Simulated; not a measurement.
Consider KCo2Se2, space group I4/mmm.

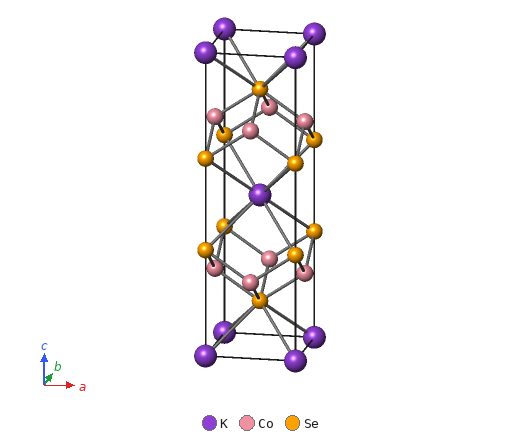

The structure (potassium purple, cobalt pink, selenium orange). Some periodic images of atoms are drawn too.

```cif
data_structure
_symmetry_space_group_name_H-M 'P 1'
_symmetry_Int_Tables_number 1
_cell_length_a 7.2172
_cell_length_b 7.2172
_cell_length_c 7.2172
_cell_angle_alpha 148.669
_cell_angle_beta 148.669
_cell_angle_gamma 44.899
_cell_volume 101.33
loop_
_atom_site_label
_atom_site_type_symbol
_atom_site_fract_x
_atom_site_fract_y
_atom_site_fract_z
_atom_site_occupancy
K1 K 0.00000 0.00000 0.00000 1
Co2 Co 0.25000 0.75000 0.50000 1
Co3 Co 0.75000 0.25000 0.50000 1
Se4 Se 0.34907 0.34907 0.00000 1
Se5 Se 0.65093 0.65093 0.00000 1
```

Level of theory: PBEsol with U = 3.5 eV on Co d; plane-wave spin-polarised DFT, collinear, default PAW files, self-consistent single point. Settings: cutoff 420 eV, 12×12×12 k-mesh, Fermi-Dirac occupations, smearing width 0.05 eV, search for lower states off, initial order ferro ++, supercell matrix ([1, 0, 0], [0, 1, 0], [0, 0, 1]), start orbitals matrices of the lowest run, PAW set soft 2, starting moments 0 3 3 0 0 μB. The run is spin-polarised. Functional: PBEsol with U = 3.5 eV on Co d. The cell is a computed entry of a database, at its computed volume; whether it is the phase that this substance takes at low temperature was not checked, so the results belong to this structure alone. The program's own search for lower states was off in the run that this rests on. This state has no gap, for one spin at least.

**Question.** What does the calculation give for the site moment?

The site moments add up to 4.06 μB, near the cell's 4.53 μB; the rest lies between the atoms. Symmetry leaves 3 kinds of site among the 5 atoms, and equivalent atoms carry values of equal size. Of the site moment by atom, the largest in size is 1.94 μB, on Co2.

Site moment by atom:

```tsv
atom	site moment (μB)
K1	0.02
Co2	1.94
Co3	1.94
Se4	0.08
Se5	0.08
```

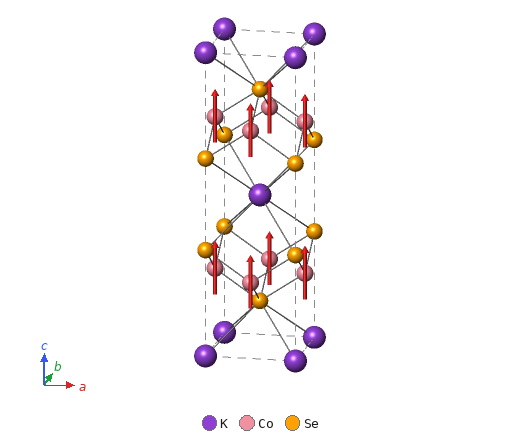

Site moment as arrows, the longest 1.94 μB. Up and down stand for the sign. Arrows give size and sign along the axis of quantisation, drawn up and down the page.

Measured cost: 1.9 min on 4 threads of Intel Xeon Platinum 8559C (Emerald Rapids), shared host (SCF, PBEsol+U, spin-polarised, KCo2Se2, 5 atoms, k-mesh 12×12×12, cutoff 420 eV).

[Logs and program files are shortened in this print: banners, set-up blocks, solver, clock and traceback lines can be left out without a mark of their own.]

[Logs are printed without paths, hosts, clocks, repeated set-up lines and the standing remarks that a program may print on its own settings, such as how far it seeks lower states.]

[Hosts, paths, dates, database ids (printed as entryN), source tags and the programs' standing remarks are cut or masked in the printed files.]

[Where a cell is said to come from a database of computed structures, the database is the Materials Project.]
